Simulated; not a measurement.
**CH5AlOSi: trial inputs and their diagnosis**

3 inputs were typed for CH5AlOSi. Each is run as it stands; the log then has to tell whether the result can be used.

The runs use an electronic-structure code, Gaussian basis; the settings change from run to run.

### 1 The relaxed structure

The geometry comes from an earlier relaxation with PBE0-D4 in a triple-zeta def2 set; it is a stationary point, not always the lowest conformer.

SMILES `[AlH2][CH]1O[SiH2]1`, 9 atoms, charge 0, spin multiplicity 1.

Atoms are counted from 1 here; the program's logs count them from 0.

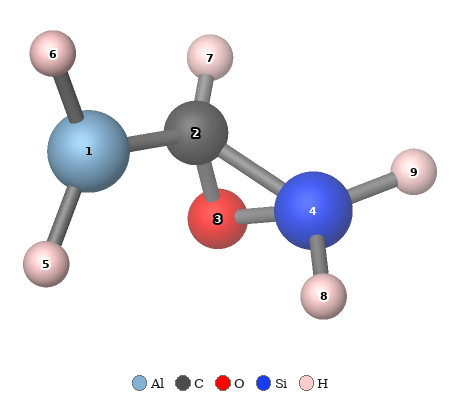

The structure; aluminium light blue, carbon dark grey, oxygen red, silicon blue, hydrogen pink; atoms are numbered from 1 in the order of the file.

Coordinates:

```xyz
9
charge 0, multiplicity 1
Al   -1.0997    1.3475    0.1915
C     0.5809    0.3891    0.2470
O     1.2127   -0.0444   -1.0408
Si    0.6093   -1.3669   -0.2551
H    -1.9561    1.3313   -1.1416
H    -1.6231    2.0215    1.5303
H     1.3405    0.6217    0.9979
H    -0.5623   -2.0315   -0.8662
H     1.5864   -2.3146    0.3202
```

### 2 Attempt 1

File in.yaml:

```yaml
crystal:
  periodic: [false, false, false]
  atoms:
    - {symbol: Al, position_ang: [-1.099685, 1.347450, 0.191458]}
    - {symbol: C, position_ang: [0.580888, 0.389084, 0.246953]}
    - {symbol: O, position_ang: [1.212667, -0.044399, -1.040759]}
    - {symbol: Si, position_ang: [0.609298, -1.366891, -0.255150]}
    - {symbol: H, position_ang: [-1.956140, 1.331331, -1.141641]}
    - {symbol: H, position_ang: [-1.623095, 2.021490, 1.530250]}
    - {symbol: H, position_ang: [1.340500, 0.621723, 0.997854]}
    - {symbol: H, position_ang: [-0.562327, -2.031452, -0.866222]}
    - {symbol: H, position_ang: [1.586391, -2.314637, 0.320157]}
basis:
  gaussian: {orbitals: def2-TZVPP, final_grid: {core_spheres: 5, valence_spheres: 4, degree: 11}, nuclear_model: gaussian}
hamiltonian: {xc: {name: wB97X-D}}
```

Run with:

```
$ dft run in.yaml --threads 2 --pin off --events-out ev --progress --plain --max-ram 4352MiB
```

What it wrote:

```text
Error: YAML parse error: error: line 15 column 19: hamiltonian.xc: no functional is named "wB97X-D"; the names, which are not case-sensitive, are SVWN5, SPW92, PBE, PBE0, PBEsol, revPBE, revPBE0, RPBE, rPW86-PBE, HSE06, wPBEh, LC-wPBE, HISS, HF, BLYP, B3LYP, B3LYP5, BHLYP, CAM-B3LYP, r2SCAN, r2SCANh, r2SCAN0, r2SCAN50, B97, wB97, wB97X, wB97X-V, B97M-V, wB97M-V, B2PLYP, B2GP-PLYP, PBE0-DH, PBE-QIDH
  --> <input>:15:19
   |
13 | basis:
14 |   gaussian: {orbitals: def2-TZVPP, final_grid: {core_spheres: 5, valence_spheres: 4…
15 | hamiltonian: {xc: {name: wB97X-D}}
   |                   ^ hamiltonian.xc: no functional is named "wB97X-D"; the names, which are not case-sensitive, are SVWN5, SPW92, PBE, PBE0, PBEsol, revPBE, revPBE0, RPBE, rPW86-PBE, HSE06, wPBEh, LC-wPBE, HISS, HF, BLYP, B3LYP, B3LYP5, BHLYP, CAM-B3LYP, r2SCAN, r2SCANh, r2SCAN0, r2SCAN50, B97, wB97, wB97X, wB97X-V, B97M-V, wB97M-V, B2PLYP, B2GP-PLYP, PBE0-DH, PBE-QIDH
```

Wall time 0.05 s (2 threads of Arm Neoverse V1, shared host).

**Diagnosis.** The program refused the input. The method's name isn't one that the program takes here. Fix: name a functional that the program knows.

### 3 Attempt 2

File in.yaml:

```yaml
crystal:
  periodic: [false, false, false]
  atoms:
    - {symbol: Al, position_ang: [-1.099685, 1.347450, 0.191458]}
    - {symbol: C, position_ang: [0.580888, 0.389084, 0.246953]}
    - {symbol: O, position_ang: [1.212667, -0.044399, -1.040759]}
    - {symbol: Si, position_ang: [0.609298, -1.366891, -0.255150]}
    - {symbol: H, position_ang: [-1.956140, 1.331331, -1.141641]}
    - {symbol: H, position_ang: [-1.623095, 2.021490, 1.530250]}
    - {symbol: H, position_ang: [1.340500, 0.621723, 0.997854]}
    - {symbol: H, position_ang: [-0.562327, -2.031452, -0.866222]}
    - {symbol: H, position_ang: [1.586391, -2.314637, 0.320157]}
basis:
  gaussian: {orbitals: def2-TZVPP, final_grid: {core_spheres: 8, valence_spheres: 7, degree: 23}}
hamiltonian: {xc: {name: HF}}
correlation: {method: mp2, frozen_orbitals: {Al: 9}}
accuracy: high
```

Same command.

What it wrote:

```text
Functional definition: HF
  name "HF"
  cite "Fock, Z. Phys. 61, 126 (1930) doi:10.1007/BF01340294"
  parent pbe
  exchange = exact_x
  correlation = 0
Error: "frozen_orbitals" has no count for C
```

It took 0.05 s on 2 threads of Arm Neoverse V1, shared host.

Diagnosis: Refused before any calculation. Frozen orbitals are typed for one element alone, and the program wants a count for each. To mend it, leave frozen_orbitals out, or give every element a count that its core really has.

### 4 Attempt 3

File in.yaml:

```yaml
crystal:
  periodic: [false, false, false]
  atoms:
    - {symbol: Al, position_ang: [-1.099685, 1.347450, 0.191458]}
    - {symbol: C, position_ang: [0.580888, 0.389084, 0.246953]}
    - {symbol: O, position_ang: [1.212667, -0.044399, -1.040759]}
    - {symbol: Si, position_ang: [0.609298, -1.366891, -0.255150]}
    - {symbol: H, position_ang: [-1.956140, 1.331331, -1.141641]}
    - {symbol: H, position_ang: [-1.623095, 2.021490, 1.530250]}
    - {symbol: H, position_ang: [1.340500, 0.621723, 0.997854]}
    - {symbol: H, position_ang: [-0.562327, -2.031452, -0.866222]}
    - {symbol: H, position_ang: [1.586391, -2.314637, 0.320157]}
basis:
  gaussian: {orbitals: def2-mTZVP}
total_charge: -1
magnetization: {spin_polarized: true, initial_magnetization: 1}
hamiltonian: {xc: {name: HF}}
correlation: {method: mp2, frozen_orbitals: {Al: 0}}
output: {forces: true}
```

The command is unchanged.

What it wrote:

```text
Functional definition: HF
  name "HF"
  cite "Fock, Z. Phys. 61, 126 (1930) doi:10.1007/BF01340294"
  parent pbe
  exchange = exact_x
  correlation = 0
Error: "frozen_orbitals" has no count for C
```

Run time: 0.05 s. Hardware: 2 threads of Arm Neoverse V1, shared host.

What is wrong: Refused before any calculation. Frozen orbitals are typed for one element alone, and the program wants a count for each. It also asks for charge -1 and multiplicity 2, another species or state than the molecule above. To mend it, leave frozen_orbitals out, or give every element a count that its core really has, and set charge and spin to those of the species named.

### 5 How the tries ended

```
attempt               level    ended                                                                                    cause    time
      1  wB97X-D/def2-TZVPP  refused                                  the method's name isn't one that the program takes here  0.05 s
      2      MP2/def2-TZVPP  refused  frozen orbitals are typed for one element alone, and the program wants a count for each  0.05 s
      3      MP2/def2-mTZVP  refused  frozen orbitals are typed for one element alone, and the program wants a count for each  0.05 s
```

3 refused. A refusal costs next to no computing time.
